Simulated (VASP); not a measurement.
# Which axis? Three views of FeP

FeP, orthorhombic, space group Pnma (No. 62), a = 5.065 Å, b = 3.000 Å and c = 5.675 Å. The picture shows the structure after relaxing cell and atoms with LDA in VASP.

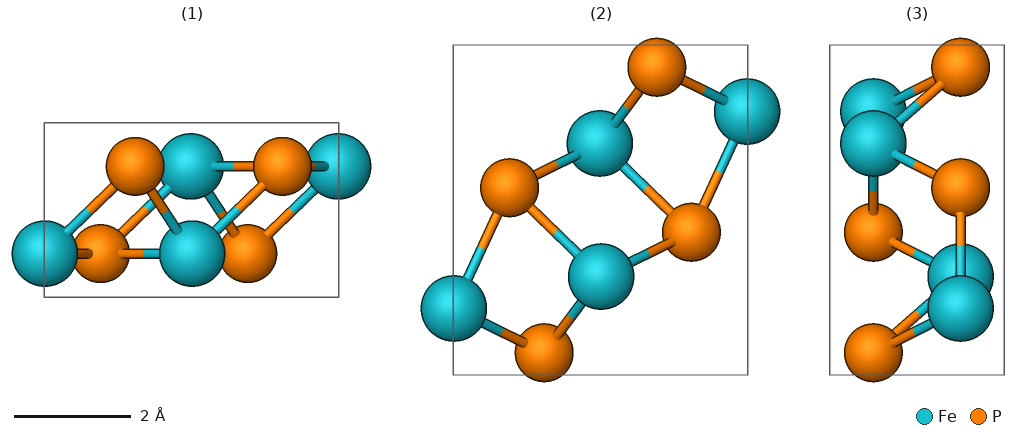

## Questions

1. Panel (1) looks down which axis?
2. Panel (2) looks down which axis?
3. Panel (3) looks down which axis?

## Answers

1. Down c: its outline is spanned by a and b (5.06 by 3.00 Å), which the scale bar confirms.
2. Down b: its outline is spanned by a and c (5.06 by 5.68 Å), which the scale bar confirms.
3. Down a: its outline is spanned by b and c (3.00 by 5.68 Å), which the scale bar confirms.

The relaxed cell's volume is 7.2 % smaller than the measured one.

Measured cost: 3.6 min on 8 MPI ranks of Intel Xeon 6975P-C (Granite Rapids), shared host (VASP, cell relaxation, LDA, spin-polarised, FeP, 8 atoms, k-mesh 5×9×5, cutoff 520 eV).
